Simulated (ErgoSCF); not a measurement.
# SiO (SMILES O=[Si]), run twice

Wanted: a single-point energy of SiO, UPBE with 40 % exact exchange/Ahlrichs TZV.

Program for the calculation: ErgoSCF 3.8.

12 further runs of the same task are left out: 7 that didn't finish, 5 set aside as unsound or not needed.

**Experimental background.**

The adiabatic ionisation energy of gaseous SiO is estimated as $11.59 \pm 0.01$ eV from 1+1 REMPI of a laser-ablated plume in a Paul trap, allowing for a lowering of the threshold by the trap field of at most about 17 meV [1]. An earlier photoelectron value, quoted in the same work, is $11.61 \pm 0.01$ eV [1]. The two agree within their uncertainties, though the photoelectron value is reported to disagree with an earlier fit to a Rydberg series [1].

The $A\,^1\Pi \leftarrow X\,^1\Sigma^+$ absorption of SiO in solid neon is a vibrational progression that starts at about 235 nm at 6 K [2] and extends to shorter wavelengths. A very weak progression from laser-vaporised $\mathrm{Mg_2SiO_4}$, also in neon, originates at 234 nm at 6.3 K [3]. In the gas, REMPI places the (5,0) band at 213.977 nm and the (6,0) band at 210.47 nm [1]. These are origins and single vibronic bands, not vertical excitation energies.

The Si–O stretching fundamental in solid neon lies at 1228 $\mathrm{cm^{-1}}$ at 6.3 K [3]; a second study, at 6.5 K, finds 1228.5 $\mathrm{cm^{-1}}$ in one experiment and 1228.0 $\mathrm{cm^{-1}}$ in the others [4]. Anharmonicity puts the harmonic wavenumber of the free molecule roughly 12 $\mathrm{cm^{-1}}$ above its fundamental.

Sources

[1] "IP determination and 1+1 REMPI spectrum of SiO at 210-220 nm with implications for SiO$^{+}$ ion trap loading" (2017, arXiv:1710.08905)
[2] "Formation of silicon oxide grains at low temperature" (2013, arXiv:1312.5517)
[3] "Cold condensation of dust in the ISM" (2015, arXiv:1502.00388)
[4] "Separate silicate and carbonaceous solids formed from mixed atomic and molecular species diffusing in neon ice" (2020, arXiv:2002.10728)

The runs below aren't set against these values.

**1. The molecule**

SiO: 2 atoms, total charge 0, spin state singlet. SMILES: `O=[Si]`. Geometry: relaxed at PBE0-D4/def2-TZVP.

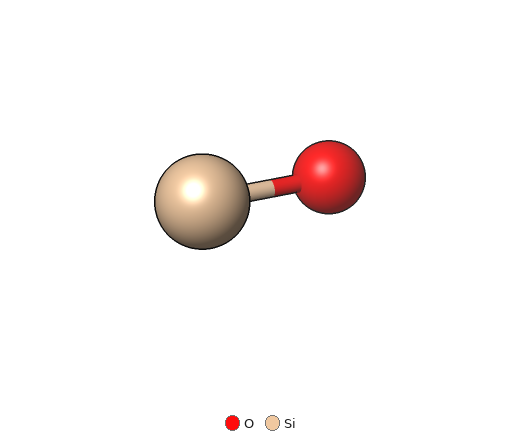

The structure, seen from a chosen angle (oxygen red, silicon light orange).

**2. First attempt**

mol.xyz reads:

```xyz
2

O     -0.640700     0.231500    -0.324000
Si     0.640700    -0.231500     0.324000
```

Launch:

```sh
$ ergo -m mol.xyz -e 'set_nthreads("env")' -e 'XC.type = "LMG"' -e 'charge = 0' -e 'tmpdir = "."' -e 'scf.starting_guess_disturbance = 0.05' -e 'scf.output_mulliken_pop = 1' -e 'scf.max_number_of_iterations = 71' -e 'scf.force_unrestricted = 1' -e 'basis = "Ahlrichs-TZV"' -e 'run "B3LPY"'
```

Output:

```text
INMA ERGO version 3.8
INMA  type := LMG
INMA  charge := 0
INMA  starting_guess_disturbance := 0.05
INMA  output_mulliken_pop := 1
INMA  max_number_of_iterations := 71
INMA  force_unrestricted := 1
INMA  basis := Ahlrichs-TZV
INMA Basis really set to Ahlrichs-TZV
INMA running B3LPY
ERMA error in dft_setfunc
```

On the terminal:

```text
line 1: RUN failed
line 1: Aborted.
```

Run time: 0.46 s. Hardware: 1 thread of Arm Neoverse N1, shared host; peak memory 0.26 GiB.

**3. Reading the log**

The program refused the input.

The telling line is `ERMA error in dft_setfunc`. The fault: the input names a functional that the program doesn't know. To mend it: functional PBE with 40 % exact exchange in place of B3LPY.

**4. Try two**

molecule.xyz reads:

```xyz
2

O     -0.640700     0.231500    -0.324000
Si     0.640700    -0.231500     0.324000
```

Launch:

```sh
$ ergo -m molecule.xyz -e 'set_nthreads("env")' -e 'XC.type = "LMG"' -e 'basis = "Ahlrichs-TZV"' -e 'scf.force_unrestricted = 1' -e 'scf.starting_guess_disturbance = 0.05' -e 'scf.max_number_of_iterations = 150' -e 'scf.output_mulliken_pop = 1' -e 'tmpdir = "."' -e 'run "Combine hf=0.4 pbex=0.6 pbec=1"'
```

Output:

```text
[...]
INDF Weighted mixed functional:
[...]
INSC Energy   1 =       -226.21499447153
[...]
INDE PURIFICATION CONVERGED after 36 iterations
[...]
INDE PURIFICATION CONVERGED after 37 iterations
[...]
INDE PURIFICATION CONVERGED after 38 iterations
[...]
INDE E(LUMO) - E(HOMO) <=          0.33381872192 =          9.08367022185 eV
[...]
INSC Energy  17 =       -364.50125438250  ( diff     -0.000000000006423 )
[...]
RESC CONVERGED after  17 iterations.
RESC FINAL ENERGY:       -364.50125438250
RESC FINAL <S2> =          0.00000000001
[...]
INSC SCF: dipole_moment_x [atomic units] =       1.10803667
INSC SCF: dipole_moment_y [atomic units] =      -0.40035981
INSC SCF: dipole_moment_z [atomic units] =       0.56033044
[...]
```

Run time: 6.6 s. Hardware: 1 thread of Arm Neoverse N1, shared host; peak memory 0.26 GiB.

**5. Summary of results**

At UPBE with 40 % exact exchange/Ahlrichs TZV:

```
     quantity          value
 total energy  -364.50125 Eh
dipole moment         3.32 D
```
